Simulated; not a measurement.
## BP (F-43m): energy less the reference against volume, fitted and tested on a withheld row

System: BP (F-43m), 1 B and 1 P in the cell. From the study “BP (F-43m): zone-centre modes under pressure”.

Method: DFT LDA, scalar-relativistic, plane waves, PAW; PAW set soft_1. Settings shared by all rows: cutoff 420 eV. The PAW files were made for PBE; the program adapts parts of them to the functional of the run, but their partial waves stay those of PBE, an approximation that was not tested in this session. Only the zone centre was solved, so an instability at another wavevector cannot show here.

Each row is one cell with its response, relaxed at fixed volume as far as symmetry leaves anything free; energies are extrapolated to zero smearing, and E0 is that at rest; shape and atoms are relaxed in each cell where symmetry leaves them free.

The table, with one value held back:

```tsv
volume (Å³/atom)	energy less the reference (meV/atom)
10.187	73.25
10.414	45.30
10.64	24.65
10.866	10.60
11.093	?
11.206	0.64
11.319	0.00
11.546	2.41
11.772	9.33
11.998	20.36
```

**Question.** What energy less the reference should the row at volume = 11.093 Å³/atom hold? Fit a suitable law to the other rows.

**Law.** Energy against volume follows the Birch–Murnaghan form, which is a polynomial in the Eulerian strain: third order, a cubic in t = (V/11.206)^(−2/3) − 1. In symbols, E = c0 + c1 t + c2 t² + c3 t³, with energy less the reference in meV/atom.

**Fit.** Least squares on 9 rows gives c0 = 0.6314, c1 = 189.55, c2 = 14122.9 and c3 = -2198.35.

```tsv
volume (Å³/atom)	t	computed	fit	computed − fit
10.187	0.065621	73.25	73.264	-0.014
10.414	0.050079	45.30	45.267	0.033
10.64	0.035156	24.65	24.655	-0.005
10.866	0.020753	10.60	10.628	-0.028
11.206	0	0.64	0.631	0.009
11.319	-0.0066666	0.00	-0.004	0.004
11.546	-0.019729	2.41	2.406	0.004
11.772	-0.032316	9.33	9.329	0.001
11.998	-0.044506	20.36	20.364	-0.004
```

The slope vanishes at t = -0.0067, so the minimum lies at V = 11.206 × (1 + t)^(−3/2) = 11.32 Å³/atom. There B = V d²E/dV² = (4/9)(1 + t)² (d²E/dt²) / V = 176 GPa.

**Prediction.** At volume = 11.093 Å³/atom, t = 0.0067796, so the law predicts 2.565 meV/atom. The computed value is 2.57 meV/atom, within one unit of its last digit of the prediction. The row lies between fitted rows, so this is an interpolation. The miss is of the size of the rounding of the printed values.

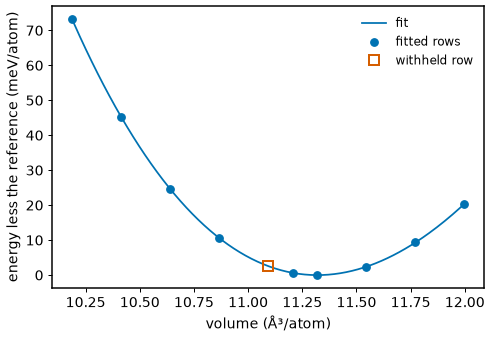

The rows, the fitted law and the withheld row.

Wall times in the study that this comes from, which may hold more runs than are used here (LDA, BP, 2 atoms, cutoff 420 eV), all on 4 threads of Arm Neoverse V1, shared host:

| run | k-mesh | runs | wall time |
| --- | --- | --- | --- |
| cell relaxation | 10×10×10 | 1 | 2.5 s |
| cell relaxation | 12×12×12 | 1 | 2.3 s |
| DFPT phonons and Raman tensors | 12×12×12 | 1 | 29 s |
| SCF | 12×12×12 | 9 | 0.68 to 0.74 s each |
| DFPT phonons | 12×12×12 | 9 | 11 s each |

[Logs are printed without paths, hosts, clocks, repeated set-up lines and the standing remarks that a program may print on its own settings, such as how far it seeks lower states.]

[Hosts, paths, dates, database ids (printed as entryN), source tags and the programs' standing remarks are cut or masked in the printed files.]
